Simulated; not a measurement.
# Pt_B in BP (F-43m), charge +1

Wanted: the geometry of Pt_B at charge +1 in BP (F-43m), and the states that it brings. We take a cell of 54 host atoms with 1 B taken out and 1 Pt put in.

Calculated with an electronic-structure code; plane-wave PAW DFT, r2SCAN; relaxation and single points of a defect supercell at fixed charge in a uniform background.

**1. Starting point**

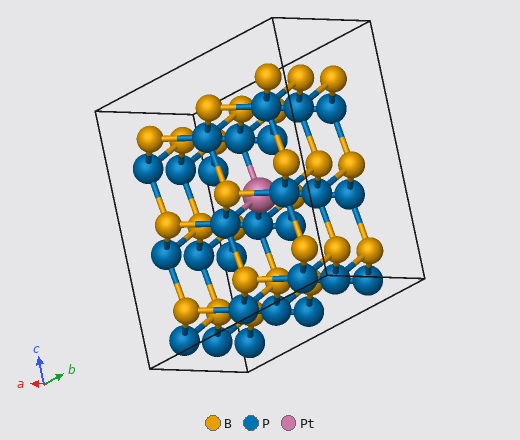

The starting structure, seen slightly off an axis (boron orange, phosphorus blue, platinum pink).

The cell holds 54 atoms: 26 B, 27 P and 1 Pt. Its edges and angles: a = 9.623 Å, b = 9.623 Å, c = 9.623 Å, α = 60.0°, β = 60.0°, γ = 60.0°. It derives from BP (space group F-43m). Nearest the centre at fractional (0.667, 0.333, 0.667): Pt47 at 0.00 Å, P22 at 1.96 Å, P40 at 1.96 Å, P24 at 1.96 Å, P28 at 1.96 Å, B41 at 3.21 Å, B35 at 3.21 Å, B29 at 3.21 Å. The cell carries charge +1.

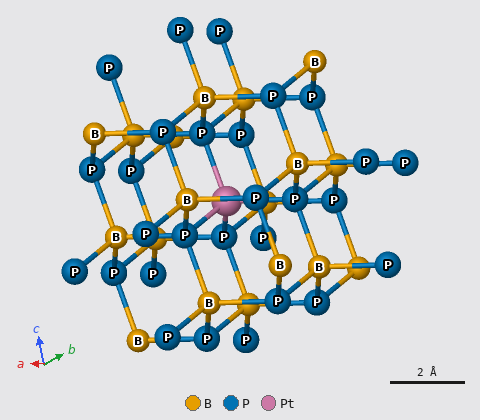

The atoms within 5 Å of the centre.

Screening for the image-charge correction: ε∞ = 9.31, ε0 = 9.42, computed on the host (DFPT, PBEsol, on the r2SCAN cell), and a cell off the functional's own equilibrium shifts the ionic part.

The cell's shortest repeat is 9.6 Å.

**2. Relaxation, r2SCAN**

Each atom starts 0.05 Å or so off its site in a random direction: a symmetric start keeps its symmetry, and would miss off-centre moves and Jahn–Teller distortions. Forces are taken on a 2×2×2 shifted mesh. The cell holds 1 electron fewer than the neutral one, with a uniform background that keeps it neutral on the whole.

Input file qp1.relax/input.yaml:

```yaml
crystal:
  lattice:
    - [0.0, 6.80455623, 6.80455623]
    - [6.80455623, 0.0, 6.80455623]
    - [6.80455623, 6.80455623, 0.0]
  atoms:
    - { symbol: B, position: [0.0, 0.0, 0.0] }
    - { symbol: P, position: [0.25, 0.25, 0.25] }
    - { symbol: B, position: [0.0, 0.0, 0.33333333] }
    - { symbol: P, position: [0.25, 0.25, 0.58333333] }
    - { symbol: B, position: [0.0, 0.0, 0.66666667] }
    - { symbol: P, position: [0.25, 0.25, 0.91666667] }
    - { symbol: B, position: [0.0, 0.33333333, 0.0] }
    - { symbol: P, position: [0.25, 0.58333333, 0.25] }
    - { symbol: B, position: [0.0, 0.33333333, 0.33333333] }
    - { symbol: P, position: [0.25, 0.58333333, 0.58333333] }
    - { symbol: B, position: [0.0, 0.33333333, 0.66666667] }
    - { symbol: P, position: [0.25, 0.58333333, 0.91666667] }
    - { symbol: B, position: [0.0, 0.66666667, 0.0] }
    - { symbol: P, position: [0.25, 0.91666667, 0.25] }
    - { symbol: B, position: [0.0, 0.66666667, 0.33333333] }
    - { symbol: P, position: [0.25, 0.91666667, 0.58333333] }
    - { symbol: B, position: [0.0, 0.66666667, 0.66666667] }
    - { symbol: P, position: [0.25, 0.91666667, 0.91666667] }
    - { symbol: B, position: [0.33333333, 0.0, 0.0] }
    - { symbol: P, position: [0.58333333, 0.25, 0.25] }
    - { symbol: B, position: [0.33333333, 0.0, 0.33333333] }
    - { symbol: P, position: [0.58333333, 0.25, 0.58333333] }
    - { symbol: B, position: [0.33333333, 0.0, 0.66666667] }
    - { symbol: P, position: [0.58333333, 0.25, 0.91666667] }
    - { symbol: B, position: [0.33333333, 0.33333333, 0.0] }
    - { symbol: P, position: [0.58333333, 0.58333333, 0.25] }
    - { symbol: B, position: [0.33333333, 0.33333333, 0.33333333] }
    - { symbol: P, position: [0.58333333, 0.58333333, 0.58333333] }
    - { symbol: B, position: [0.33333333, 0.33333333, 0.66666667] }
    - { symbol: P, position: [0.58333333, 0.58333333, 0.91666667] }
    - { symbol: B, position: [0.33333333, 0.66666667, 0.0] }
    - { symbol: P, position: [0.58333333, 0.91666667, 0.25] }
    - { symbol: B, position: [0.33333333, 0.66666667, 0.33333333] }
    - { symbol: P, position: [0.58333333, 0.91666667, 0.58333333] }
    - { symbol: B, position: [0.33333333, 0.66666667, 0.66666667] }
    - { symbol: P, position: [0.58333333, 0.91666667, 0.91666667] }
    - { symbol: B, position: [0.66666667, 0.0, 0.0] }
    - { symbol: P, position: [0.91666667, 0.25, 0.25] }
    - { symbol: B, position: [0.66666667, 0.0, 0.33333333] }
    - { symbol: P, position: [0.91666667, 0.25, 0.58333333] }
    - { symbol: B, position: [0.66666667, 0.0, 0.66666667] }
    - { symbol: P, position: [0.91666667, 0.25, 0.91666667] }
    - { symbol: B, position: [0.66666667, 0.33333333, 0.0] }
    - { symbol: P, position: [0.91666667, 0.58333333, 0.25] }
    - { symbol: B, position: [0.66666667, 0.33333333, 0.33333333] }
    - { symbol: P, position: [0.91666667, 0.58333333, 0.58333333] }
    - { symbol: Pt, position: [0.66666667, 0.33333333, 0.66666667] }
    - { symbol: P, position: [0.91666667, 0.58333333, 0.91666667] }
    - { symbol: B, position: [0.66666667, 0.66666667, 0.0] }
    - { symbol: P, position: [0.91666667, 0.91666667, 0.25] }
    - { symbol: B, position: [0.66666667, 0.66666667, 0.33333333] }
    - { symbol: P, position: [0.91666667, 0.91666667, 0.58333333] }
    - { symbol: B, position: [0.66666667, 0.66666667, 0.66666667] }
    - { symbol: P, position: [0.91666667, 0.91666667, 0.91666667] }
  host:
    repeats: [3, 3, 3]
    atoms:
      - { symbol: B, position: [0.0, 0.0, 0.0] }
      - { symbol: P, position: [0.75, 0.75, 0.75] }
total_charge: 1
basis:
  ecutwfc: 500
  xc_grid: 2
hamiltonian:
  xc: r2scan
  pseudopotentials: { kind: paw, paw: { folder: soft_1 } }
kpoints:
  mp_grid: { grid: [2, 2, 2], shift: [0.5, 0.5, 0.5] }
scf:
  occupations: { method: fixed }
  max_iter: 80
output:
  forces: true
  charged_corrections:
    epsilon: 9.31
    static_epsilon: 9.42
    defect_position: [0.666667, 0.333333, 0.666667]
relax:
  f_tol: 0.02
  max_steps: 80
  random_displacement: { amplitude: 0.05, seed: 3087 }
checkpoint:
  write: "../qp1.relax.run"
  compress: false
  write_wavefunctions: true
  write_every: 100000
```

Run with:

```console
$ dft run input.yaml --threads 4 --pin off --max-ram 7536MiB --backend cpu --events-out ev --progress --plain --runs-dir out
```

Numbers of over 12 decimals in the logs are rounded to 6 here.

Output:

```text
[... repeated set-up lines and file paths are left out, and long positions are rounded to six places ...]
Engine: dft, aarch64-unknown-linux-gnu
Pseudopotentials: kind: paw
Pseudopotential: B, paw, valence charge 3, recommended cutoff 500 eV (meta_gga), soft_1/B.paw
Pseudopotential: P, paw, valence charge 5, recommended cutoff 500 eV (meta_gga), soft_1/P.paw
Pseudopotential: Pt, paw, valence charge 18, recommended cutoff 500 eV (meta_gga), soft_1/Pt.paw
Functional definition: r2SCAN
  parameter k0 = 0.174
  parameter k1 = 0.065
  parameter a1 = 4.9479
  exchange = r2scan_x(k0 = k0, k1 = k1, a1 = a1)
  correlation = r2scan_c
Crystal: 54 atoms, lattice volume = 630.129 Å³
Basis set: ecut = 500 eV, 16049 PW (Γ), exchange–correlation on 144×144×144 points (8 copies of the dense FFT grid, shifted against one another)
Bands: 169, of which v1, the nominal top of the filled ones, is band 115 counted from 1 (114 counted from 0)
Symmetry: 1 space group operations
k-points: 4 of 8 (time reversal used)
Non-local potential: B, projectors of the file, l = 0: 2, l = 1: 2, l = 2: 1
Non-local potential: P, projectors of the file, l = 0: 2, l = 1: 2, l = 2: 1
Non-local potential: Pt, projectors of the file, l = 0: 3, l = 1: 2, l = 2: 2, l = 3: 1
PAW form: soft (Blöchl's): semilocal exchange-correlation on the pseudo side does not see the compensation charge
PAW frozen core: B, regenerated for the run's functional (the file was generated under x = pbe(κ = 0.804, μ = 0.219515), c = pbe(β = 0.066725))
PAW frozen core: P, regenerated for the run's functional (the file was generated under x = pbe(κ = 0.804, μ = 0.219515), c = pbe(β = 0.066725))
PAW frozen core: Pt, regenerated for the run's functional (the file was generated under x = pbe(κ = 0.804, μ = 0.219515), c = pbe(β = 0.066725))
PAW one-centre angular grid: B, 302 points (default); XC on 223 of its mesh's 2233 points in the sphere
PAW one-centre angular grid: P, 302 points (default); XC on 160 Gauss nodes
PAW one-centre angular grid: Pt, 590 points (default); XC on 160 Gauss nodes
Initial density: superposition of atomic densities (chi_scale 0.1, normalization cell, long waves kept (reshape's long-wave potential 0.09 eV rms))
Initial wavefunctions: pseudopotential atomic-orbital guess
Functional: x = r2scan, c = r2scan; τ floored in thin density (d = 2e-4 eV/Å³)
SCF iter   1: F=—  HF=-37145.148202 eV  |F-HF|=—  |Δ(HF+E_count)|=         —  Δρ=9.02e-2  dr2=6.48e1  dr2_τ=5.93e0  ethr=3.10e-3  ⟨swp⟩=5.8  Hψ=2390  notcnv=0  defer=203
preconditioner: auto → Resta (q_TF=auto, 2.306 Å⁻¹)  ε∞=4.6  [insulator: Δε(μ)=0.134 eV  Ē_g=11.608 eV  n_scr=136 (ndim 8)  ℏωp=22.0 eV  f_vac=0.000  ε∞_Penn≈4.6]
SCF iter   2: F=—  HF=-37133.414157 eV  |F-HF|=—  |Δ(HF+E_count)|=    1.17e1  Δρ=4.31e-2  dr2=1.11e1  dr2_τ=8.95e-1  ethr=3.10e-3  ⟨swp⟩=4.0  Hψ=1196  notcnv=0  defer=208
SCF iter   3: F=—  HF=-37132.491441 eV  |F-HF|=—  |Δ(HF+E_count)|=   9.23e-1  Δρ=1.55e-2  dr2=1.69e0  dr2_τ=3.50e-1  ethr=3.10e-3  ⟨swp⟩=3.0  Hψ=1180  notcnv=0  defer=208
SCF iter   4: F=—  HF=-37132.404056 eV  |F-HF|=—  |Δ(HF+E_count)|=   8.74e-2  Δρ=3.70e-3  dr2=1.23e-1  dr2_τ=1.30e-2  ethr=7.34e-4  ⟨swp⟩=3.0  Hψ=841  notcnv=0  defer=208
SCF iter   5: F=—  HF=-37132.414263 eV  |F-HF|=—  |Δ(HF+E_count)|=   1.02e-2  Δρ=9.10e-4  dr2=4.82e-3  dr2_τ=3.27e-4  ethr=5.36e-5  ⟨swp⟩=3.2  Hψ=1080  notcnv=0  defer=208
SCF iter   6: F=—  HF=-37132.416288 eV  |F-HF|=—  |Δ(HF+E_count)|=   2.03e-3  Δρ=2.85e-4  dr2=7.34e-4  dr2_τ=5.91e-5  ethr=2.10e-6  ⟨swp⟩=2.8  Hψ=900  notcnv=0  defer=208
SCF iter   7: F=—  HF=-37132.416293 eV  |F-HF|=—  |Δ(HF+E_count)|=   4.97e-6  Δρ=6.27e-5  dr2=2.61e-5  dr2_τ=2.03e-6  ethr=3.19e-7  ⟨swp⟩=2.0  Hψ=946  notcnv=0  defer=208
SCF iter   8: F=-37132.416294 eV  HF=-37132.416295 eV  |F-HF|=1.35e-6  |Δ(HF+E_count)|=   1.90e-6  Δρ=1.03e-5  dr2=1.76e-6  dr2_τ=1.31e-7  ethr=4.35e-9  ⟨swp⟩=6.0  Hψ=2140  notcnv=0
SCF 1 converged in 8 iterations: F = -37132.416294 eV  dr2 = 1.76e-6
  greatest PAW one-centre occupation: 1.000 electrons in one spin orbital (limit 2), on the Pt atom at site 46 (counted from 0), in its partial waves of l = 0
relax step   1: F+E_penalty+E_count = -37132.41629367 eV  Δ(F+E_penalty+E_count) = +0.000e0 eV  max|allowed force component| = 7.943e0 eV/Å  Δτ_max = 0.0000 Å  (8 SCF iters, dr2 threshold 1.00e-5 eV, accepted)
[... the SCF cycles and remarks between the steps are left out from here to the last step ...]
relax step   2: F+E_penalty+E_count = -37138.25803901 eV  Δ(F+E_penalty+E_count) = -5.842e0 eV  max|allowed force component| = 2.278e0 eV/Å  Δτ_max = 0.1949 Å  (6 SCF iters, dr2 threshold 1.00e-4 eV, accepted)
relax step   3: F+E_penalty+E_count = -37139.33673928 eV  Δ(F+E_penalty+E_count) = -1.079e0 eV  max|allowed force component| = 1.246e-1 eV/Å  Δτ_max = 0.1070 Å  (6 SCF iters, dr2 threshold 1.00e-4 eV, accepted)
relax step   4: F+E_penalty+E_count = -37139.34785909 eV  Δ(F+E_penalty+E_count) = -1.112e-2 eV  max|allowed force component| = 5.666e-2 eV/Å  Δτ_max = 0.0180 Å  (6 SCF iters, dr2 threshold 9.70e-7 eV, accepted)
SCF iter   1: F=—  HF=-37139.345818 eV  |F-HF|=—  |Δ(HF+E_count)|=         —  Δρ=3.39e-4  dr2=4.90e-4  dr2_τ=8.17e-3  ethr=2.33e-6  ⟨swp⟩=6.0  Hψ=1373  notcnv=0  defer=208
SCF iter   2: F=—  HF=-37139.349234 eV  |F-HF|=—  |Δ(HF+E_count)|=   3.42e-3  Δρ=2.23e-4  dr2=1.96e-4  dr2_τ=5.65e-6  ethr=2.13e-7  ⟨swp⟩=3.0  Hψ=1180  notcnv=0  defer=208
SCF iter   3: F=—  HF=-37139.349232 eV  |F-HF|=—  |Δ(HF+E_count)|=   2.04e-6  Δρ=4.43e-5  dr2=2.46e-5  dr2_τ=3.62e-6  ethr=8.54e-8  ⟨swp⟩=2.0  Hψ=945  notcnv=0  defer=208
SCF iter   4: F=—  HF=-37139.348991 eV  |F-HF|=—  |Δ(HF+E_count)|=   2.41e-4  Δρ=1.71e-5  dr2=1.89e-6  dr2_τ=1.02e-7  ethr=1.07e-8  ⟨swp⟩=2.2  Hψ=942  notcnv=0  defer=208
SCF iter   5: F=—  HF=-37139.348991 eV  |F-HF|=—  |Δ(HF+E_count)|=   7.22e-9  Δρ=6.46e-6  dr2=4.12e-7  dr2_τ=3.38e-8  ethr=8.20e-10  ⟨swp⟩=2.0  Hψ=945  notcnv=0  defer=208
SCF iter   6: F=—  HF=-37139.348991 eV  |F-HF|=—  |Δ(HF+E_count)|=   2.37e-8  Δρ=3.41e-6  dr2=1.29e-7  dr2_τ=1.71e-8  ethr=4.35e-11  ⟨swp⟩=6.0  Hψ=2277  notcnv=0
SCF iter   7: F=-37139.348991 eV  HF=-37139.348991 eV  |F-HF|=6.69e-10  |Δ(HF+E_count)|=   1.74e-8  Δρ=6.84e-7  dr2=2.63e-9  dr2_τ=1.83e-10  ethr=4.35e-11  ⟨swp⟩=5.0  Hψ=1998  notcnv=0
SCF 5 converged in 7 iterations: F = -37139.348991 eV  dr2 = 2.63e-9
relax step   5: F+E_penalty+E_count = -37139.34899057 eV  Δ(F+E_penalty+E_count) = -1.131e-3 eV  max|allowed force component| = 1.522e-2 eV/Å  Δτ_max = 0.0072 Å  (7 SCF iters, accepted)
NSCF: frozen V_eff on 4 k-points
the band table was solved once a step of the walk had ended and its energy, with any forces and stress, was formed, with the checks that follow a solve (4097 applications of the Hamiltonian). They found nothing against the state; [...]
iter 1 solved again at ethr=1.15e-12 eV; its pass at ethr=3.10e-3 eV (dr2=2.65e-9 eV) is discarded
SCF iter   1: F=—  HF=-37139.348991 eV  |F-HF|=—  |Δ(HF+E_count)|=         —  Δρ=6.84e-7  dr2=2.64e-9  dr2_τ=1.83e-10  ethr=1.15e-12  ⟨swp⟩=3.0  Hψ=2396  notcnv=0
SCF iter   2: F=-37139.348991 eV  HF=-37139.348991 eV  |F-HF|=4.07e-10  |Δ(HF+E_count)|=  6.04e-10  Δρ=4.18e-7  dr2=9.74e-10  dr2_τ=4.99e-11  ethr=1.15e-12  ⟨swp⟩=3.0  Hψ=1156  notcnv=0
SCF 6 converged in 2 iterations: F = -37139.348991 eV  dr2 = 9.74e-10
NSCF: frozen V_eff on 4 k-points
the band table was solved once a step of the walk had ended and its energy, with any forces and stress, was formed, with the checks that follow a solve (2484 applications of the Hamiltonian). They found nothing against the state; [...]
SCF converged after 2 iterations
Free energy (F): -37139.348991 eV
Harris-Foulkes:  -37139.348991 eV  (|F-HF|=4.07e-10)
Internal energy: -37139.348991 eV  (E = F + TS)
E sigma→0 (E₀):  -37139.348991 eV
Fermi energy:    10.401340 eV
--- Per-component energies (eV) ---
  E_band       = 186.243754
  E_kinetic    = 3810.485548
  E_local      = -4917.335344  (includes V_loc(G=0)·N_el)
  E_nonlocal   = 1246.869019
  E_hartree    = 1849.927062
  E_xc         = -2925.466527
  E_vxc        = -3197.253356  (∫ρ·V_xc dr)
  E_paw        = -26863.752970  (= ΣΔE_a)
  E_vpaw       = -608.003932  (= ΣTr[D̂ρ^β])
  E_aug_tail   = 0.000744  (compensation charges beyond the density's cutoff)
  E_vtau       = 151.626693  (kinetic-family band-sum trace: ∫τ·v_τ [+ j·A + Jᵃ·Aᵃ] dr)
  E_ewald      = -9336.912668
  E_core_change = -3.163855  (= ΣΔE_core)
  E_smearing   = -0.000000  (= −TS)
  E_closure    = -0.000000  (closes the sum)
  E_deformation_potential = 16.723700  (in the stress; not in F)
  Σ components = -37139.348991   (vs F -37139.348991, Δ=0.00e0)
--- Forces (eV/Å), atoms counted from 1 ---
  atom   1  B     -0.00089885    -0.00135273    -0.00139084
  atom   2  P      0.00169313     0.00601755     0.00287327
  [... 19 atoms left out ...]
  atom  22  P      0.01079586     0.00908195    -0.00702257
  [... 1 atom left out ...]
  atom  24  P     -0.01529132    -0.00732789    -0.00546797
  atom  25  B      0.00268341     0.00069094    -0.00158733
  [... 2 atoms left out ...]
  atom  28  P     -0.00143658    -0.00011086    -0.00729329
  atom  29  B     -0.01145148    -0.00380290    -0.00151822
  [... 5 atoms left out ...]
  atom  35  B     -0.00171004     0.00071658    -0.00589609
  [... 4 atoms left out ...]
  atom  40  P      0.00257170     0.00064313    -0.00235100
  atom  41  B     -0.00246341    -0.00802304    -0.00544785
  [... 3 atoms left out ...]
  atom  45  B     -0.00470372    -0.00552690    -0.00121761
  [... 1 atom left out ...]
  atom  47  Pt     0.00817825     0.00434841     0.01227678
  [... 7 atoms left out ...]
  max |Σ_I F_I| component: 4.22e-3 eV/Å
--- Charged-cell corrections in eV (Makov–Payne, q = +1.000 e, ε = 9.420) ---
  F (periodic)     = -37139.348991  (uncorrected; the corrections below are reported, never added to it)
  E_corr1          = +0.257494  (monopole, q²α_M/2εL)
  F Makov-Payne    = -37139.091496  (F + E_corr1; no measured alignment; for a localised charge, not one spread in a band: unchecked)
  no potential alignment in this run, which stands beside a crystal: run the host's input off dft write-host-input, and read the two finished runs by dft place-levels (neither reads a slab, a wire or a sheet, whose cell leaves a vacuum)
--- Band table (eV) ---
  k-point 0: bands = ["-91.6259", "-45.2717", "-45.2502", "-45.2496", [... 161 left out ...] "16.1648", "16.1655", "16.2083", "16.4185"]
  k-point 1: bands = ["-91.6259", "-45.2717", "-45.2502", "-45.2496", [... 161 left out ...] "16.0065", "16.1670", "16.1836", "16.3329"]
  [... further k-points left out ...]
--- Relaxed structure (5 steps of the walk, 5 accepted, 0 SCFs on fresh bases) ---
  F+E_penalty+E_count = -37139.34899057 eV   max|allowed force component| = 1.522e-2 eV/Å
  atoms:
    - { symbol: B, position: [-0.001154, -0.000176, 0.000861] }
    - { symbol: P, position: [0.249466, 0.249327, 0.251606] }
    [... 19 atoms left out ...]
    - { symbol: P, position: [0.573112, 0.241301, 0.574967] }
    [... 1 atom left out ...]
    - { symbol: P, position: [0.569912, 0.238122, 0.951225] }
    - { symbol: B, position: [0.327829, 0.334191, 0.003122] }
    [... 2 atoms left out ...]
    - { symbol: P, position: [0.569974, 0.616982, 0.572018] }
    - { symbol: B, position: [0.329326, 0.334369, 0.668178] }
    [... 5 atoms left out ...]
    - { symbol: B, position: [0.327821, 0.669240, 0.668030] }
    [... 4 atoms left out ...]
    - { symbol: P, position: [0.948762, 0.238154, 0.572009] }
    - { symbol: B, position: [0.666166, -0.002464, 0.668185] }
    [... 3 atoms left out ...]
    - { symbol: B, position: [0.666177, 0.334363, 0.331346] }
    [... 1 atom left out ...]
    - { symbol: Pt, position: [0.667353, 0.335546, 0.669808] }
    [... 7 atoms left out ...]
```

Elapsed: 2.2 min, on 4 threads of Arm Neoverse V2, shared host; peak memory 3.1 GiB.

Step by step:

```
step  energy less that of the first step (eV)  largest force component (eV/Å)
   1                                   0.0000                          7.9433
   2                                  -5.8417                          2.2776
   3                                  -6.9204                          0.1246
   4                                  -6.9316                          0.0567
   5                                  -6.9327                          0.0152
```

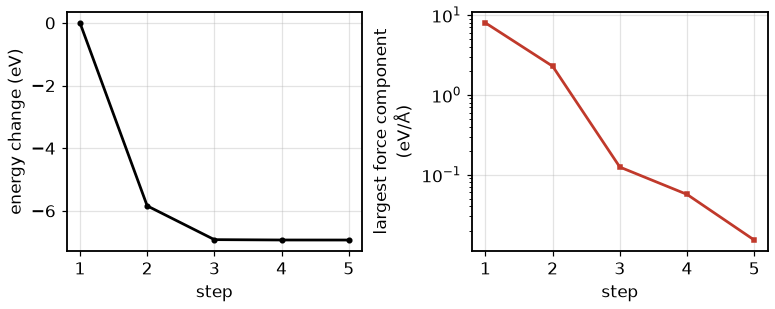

Energy and largest force along the relaxation.

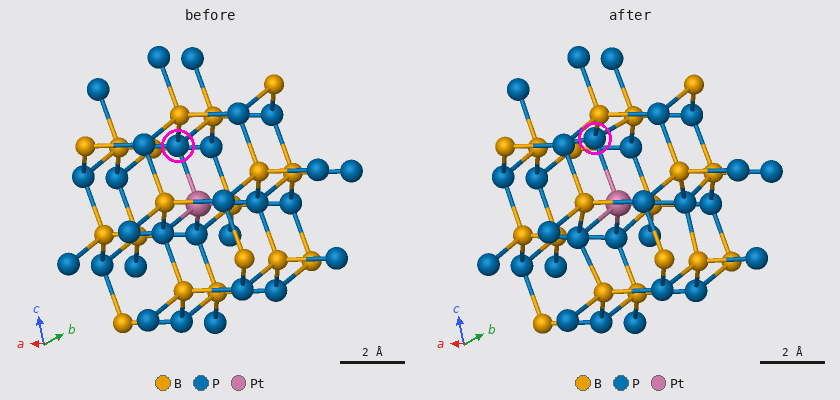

Before and after: the atoms that start within 5 Å of the centre. P24, which moves most, is ringed if it is among them.

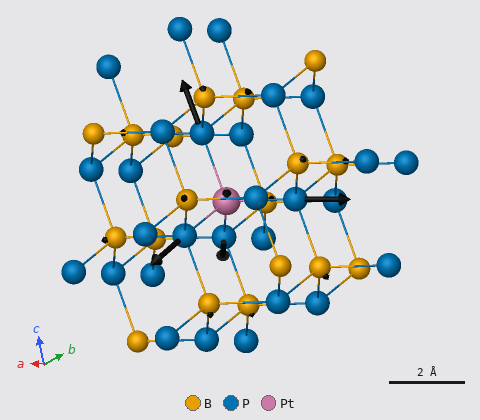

Displacements in the relaxation from the typed sites near the centre, exaggerated, the mean shift taken out; the longest in the cell stands for 0.27 Å.

The atoms that moved most (Å, from the sites as typed, ahead of the random displacement, the mean shift of all atoms taken out):

```
atom      dx      dy      dz  length
 P24   0.147   0.147  -0.165   0.266
 P28   0.145  -0.164   0.145   0.263
 P40  -0.164   0.145   0.145   0.263
 P22  -0.123  -0.123  -0.122   0.212
Pt47   0.030   0.029   0.027   0.050
 B35   0.020  -0.025  -0.013   0.034
 B37  -0.013   0.020  -0.024   0.034
 B25   0.020  -0.013  -0.024   0.034
```

The largest force component ends at 0.0152 eV/Å, within the tolerance of 0.02 eV/Å. The energy fell by 6.93 eV, counted from the randomly displaced start.

Neighbours of Pt47 at the end:

```
atom  distance (Å)
 P24         2.212
 P40         2.212
 P28         2.212
 P22         2.226
 B43         3.198
 B11         3.199
 B53         3.199
 B25         3.238
 B37         3.238
  B5         3.240
 B35         3.240
 B51         3.241
  B9         3.241
 B41         3.266
 B29         3.266
 B45         3.268
```

(Continued in part 2 of 2.)

[Logs are printed without paths, hosts, clocks, repeated set-up lines and the standing remarks that a program may print on its own settings, such as how far it seeks lower states.]

[Hosts, paths, dates, database ids (printed as entryN), source tags and the programs' standing remarks are cut or masked in the printed files.]

[A defect's name tells the site on which it was built; relaxed atoms can leave that site.]

[For some hosts the program warned that the k-mesh of the response run may be too coarse for force constants and the static dielectric constant; such warnings are not shown here.]
